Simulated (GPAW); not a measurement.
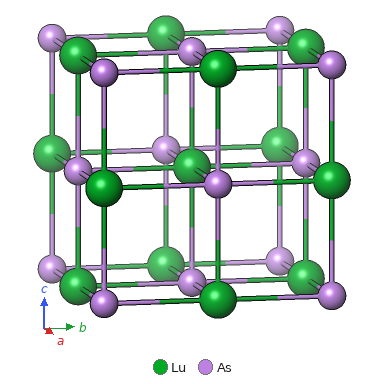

System: LuAs, space group Fm-3m (No. 225). The picture shows the conventional cell.

Input file:
```
from ase.calculators.mixing import SumCalculator
from ase.eos import EquationOfState
from ase.io import Trajectory
from ase.spacegroup import crystal
from ase.units import GPa
from dftd3.ase import DFTD3
from gpaw import GPAW, PW

# Lu 4b
# As 4a
atoms = crystal(['Lu', 'As'],
                basis=[[0.5, 0.0, 0.0],
                       [0.0, 0.0, 0.0]],
                spacegroup=225, setting=1,  # Fm-3m
                cellpar=[5.67638149, 5.67638149, 5.67638149, 90.0, 90.0, 90.0],
                primitive_cell=True)

traj = Trajectory('eos.traj', 'w')
volumes, energies = [], []
for x in [0.94, 0.96, 0.98, 1.0, 1.02, 1.04, 1.06]:
    a = atoms.copy()
    a.set_cell(atoms.cell * x**(1 / 3), scale_atoms=True)
    calc = GPAW(mode=PW(800),
                xc='PBE',
                kpts={'size': (7, 7, 7), 'gamma': True},
                occupations={'name': 'fermi-dirac', 'width': 0.05},
                nbands=29,
                convergence={'density': 1e-05, 'energy': 1e-05},
                maxiter=150,
                txt=f'eos-{x:.2f}.txt')
    a.calc = SumCalculator([calc, DFTD3(method='pbe', damping='d3bj')])
    energies.append(a.get_potential_energy())
    volumes.append(a.get_volume())
    p = -a.get_stress()[:3].mean() / GPa
    calc.write(f'eos-{x:.2f}.gpw')
    traj.write(a)
    print(f'{x:.2f} {volumes[-1]:10.4f} A^3 {energies[-1]:14.6f} eV {p:9.3f} GPa', flush=True)

v0, e0, B = EquationOfState(volumes, energies, eos='birchmurnaghan').fit()
print(f'V0 = {v0:.4f} A^3, E0 = {e0:.6f} eV, B0 = {B / GPa:.2f} GPa')
```

Launched with:
```bash
OMP_NUM_THREADS=1 python run.py
```

Calculation (GPAW 26.7.0): PAW DFT in plane waves, on a grid or in atomic orbitals, no spin polarisation; energies at scaled volumes of the given cell, shape and fractions fixed, counted from the fit's minimum, third-order Birch-Murnaghan fit. Level: PBE with D3(BJ).

k mesh 7×7×7; occupations Fermi–Dirac; smearing width 0.05 eV; potentials GPAW PAW data sets (gpaw data 1.2.1); wave cutoff 800 eV; program settings basis pw.

Predict the energy against volume. The volume takes the values 21.49, 21.95, 22.41, 22.86, 23.32, 23.78, 24.23 Å³/atom.

A third-order Birch–Murnaghan fit gives V0 = 22.33 Å³/atom, B0 = 85.8 GPa and B′ = 3.9. The energy is 9.00 meV/atom at volume 21.49 Å³/atom and 37.97 meV/atom at 24.23 Å³/atom; the lowest computed point is at volume 22.41 Å³/atom (0.06 meV/atom), and no other minimum shows.

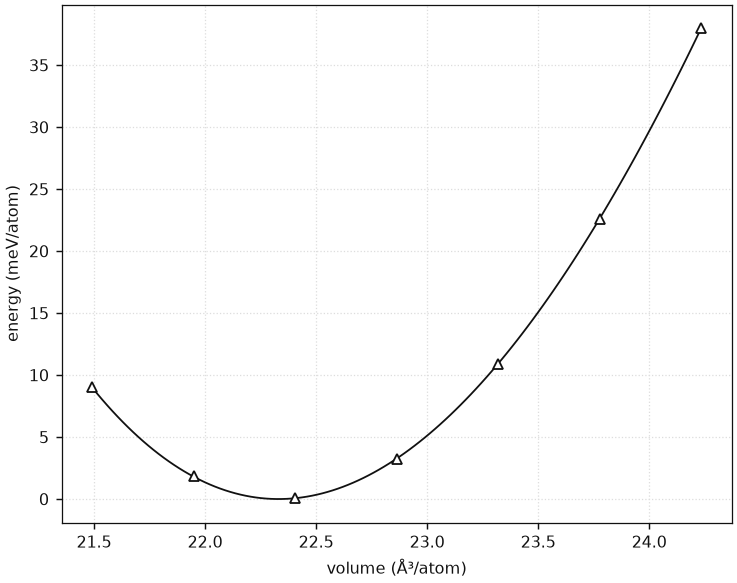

Caveats: compensation charges of f shells cut short.

Time and hardware: the PBE+D3(BJ) equation of state behind this (2 atoms in its input) took 3 min of wall time on one thread of Arm Neoverse V2. The host was shared, so the time is rough.
